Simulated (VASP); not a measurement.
System: BP, space group F-43m.

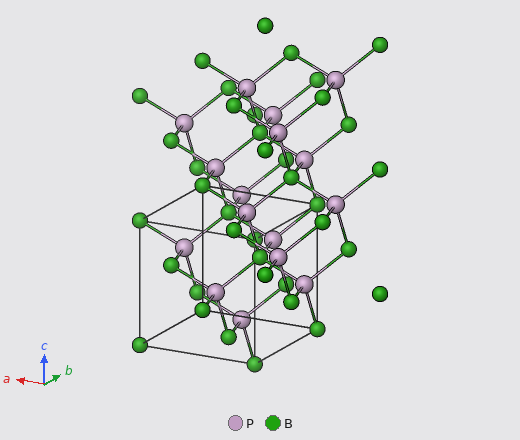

The structure (phosphorus pink, boron green). Bonds to atoms that aren't drawn are left out. 1×2×2 conventional cells are drawn. Some periodic images of atoms are drawn too.

It takes space group F-43m (No. 216, cubic). The conventional cell has a = 4.538 Å, b = 4.538 Å, c = 4.538 Å, α = 90.00°, β = 90.00°, γ = 90.00°. Nearest to P lie 4 B at 1.97 Å. Nearest to B lie 4 P at 1.97 Å. Farther neighbours are not listed.

```xyz
2
Lattice="0.0000 2.2690 2.2690 2.2690 0.0000 2.2690 2.2690 2.2690 0.0000" Properties=species:S:1:pos:R:3 pbc="T T T"
P     3.4035    3.4035    3.4035
B     0.0000    0.0000    0.0000
```

Computed with VASP 6.6.1: PBE; plane waves and PAW (P_GW, B_GW). Settings: PAW datasets (P_GW, B_GW), PAW release PBE 64, 6×6×6 k-mesh, ENCUT 340 eV, ISMEAR 0, SIGMA 0.01 eV.

The highest empty bands on the path are converged less tightly, to about 0.1 eV.

Q: Predict the electronic bands.

The 8 valence electrons fill 4 bands exactly, which allows a gap. The path shows an indirect gap of 1.23 eV (valence top at Γ, conduction bottom between Γ and X). The least direct gap is 3.40 eV.

The electronic bands at the labelled points (eV, zero at the valence-band top; v1 is the highest filled band, c1 the lowest empty one):

| point | v3 | v2 | v1 | c1 | c2 | c3 | c4 |
| --- | --- | --- | --- | --- | --- | --- | --- |
| Γ | 0.00 | 0.00 | 0.00 | 3.40 | 3.40 | 3.40 | 7.37 |
| X | -8.59 | -4.11 | -4.11 | 1.33 | 1.66 | 12.08 | 12.08 |
| W | -8.06 | -5.67 | -5.47 | 5.33 | 6.76 | 7.24 | 7.44 |
| K | -8.17 | -6.22 | -3.50 | 2.14 | 6.00 | 9.71 | 10.60 |
| Γ | 0.00 | 0.00 | 0.00 | 3.40 | 3.40 | 3.40 | 7.37 |
| L | -9.04 | -1.76 | -1.76 | 3.77 | 4.71 | 4.71 | 10.14 |
| U | -8.17 | -6.22 | -3.50 | 2.14 | 6.00 | 9.71 | 10.60 |
| W | -8.06 | -5.67 | -5.47 | 5.33 | 6.76 | 7.24 | 7.44 |
| L | -9.04 | -1.76 | -1.76 | 3.77 | 4.71 | 4.71 | 10.14 |
| K | -8.17 | -6.22 | -3.50 | 2.14 | 6.00 | 9.71 | 10.60 |
| jump to U | -8.17 | -6.22 | -3.50 | 2.14 | 6.00 | 9.71 | 10.60 |
| X | -8.59 | -4.11 | -4.11 | 1.33 | 1.66 | 12.08 | 12.08 |

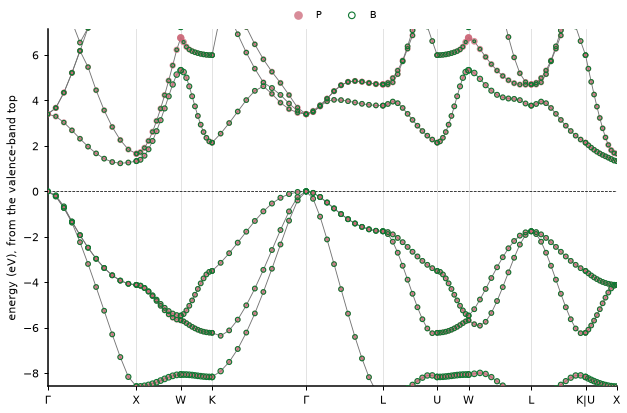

Electronic bands along the path; dots are coloured as in the legend, and their area grows with the weight.

The run (VASP, SCF and bands, PBE, BP, 2 atoms, k-mesh 6×6×6, cutoff 340 eV) took 2 s on 4 MPI ranks of Intel Xeon 6975P-C (Granite Rapids), shared host.

[Lines on the potential files, build, host, timing and source positions are cut from VASP's logs without a mark.]

[Logs are printed without paths, hosts, clocks, repeated set-up lines and the standing remarks that a program may print on its own settings, such as how far it seeks lower states.]

[Hosts, paths, dates, database ids (printed as entryN), source tags and the programs' standing remarks are cut or masked in the printed files.]

[Pressures printed for these runs are not shown converged in the cutoff: they can be off by several GPa and have the wrong sign.]

[In band tables of VASP the shares of atoms and orbitals are scaled to a sum of 1 inside the atoms' spheres.]
